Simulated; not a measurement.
# Band structure of WTe₂

A single layer of WTe₂ with a hexagonal cell, 3.6 Å from its lowest to its highest nuclei, with a = 3.452 Å in the plane. The bands below were calculated with the PBEsol functional and spin–orbit coupling (a plane-wave cutoff of 420 eV and 12 × 12 × 1 k-points). Zero is the top of the valence band.

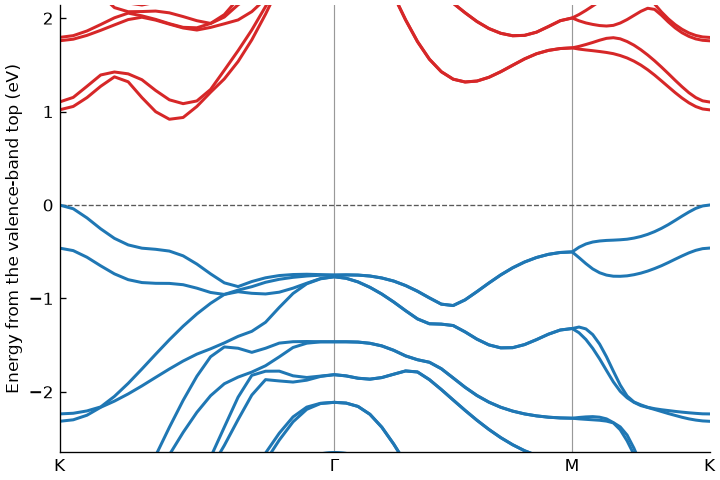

## Exercises

1. Where on the path does the valence band peak?
2. Where does the lowest empty state lie?
3. Is the gap on this path direct, and how large is it?

## Answers

1. At K.
2. Between K and Γ (about 40 % of the way from K).
3. Indirect, 0.92 eV; the smallest vertical gap is 1.02 eV.

Gaps from PBEsol tend to fall short of measured ones, often by a third or more.

Measured cost: 4.7 min on 2 threads of AMD EPYC 7571, shared host (SCF and bands, PBEsol, spin-orbit, Te2W, 3 atoms, k-mesh 12×12×1, cutoff 420 eV).
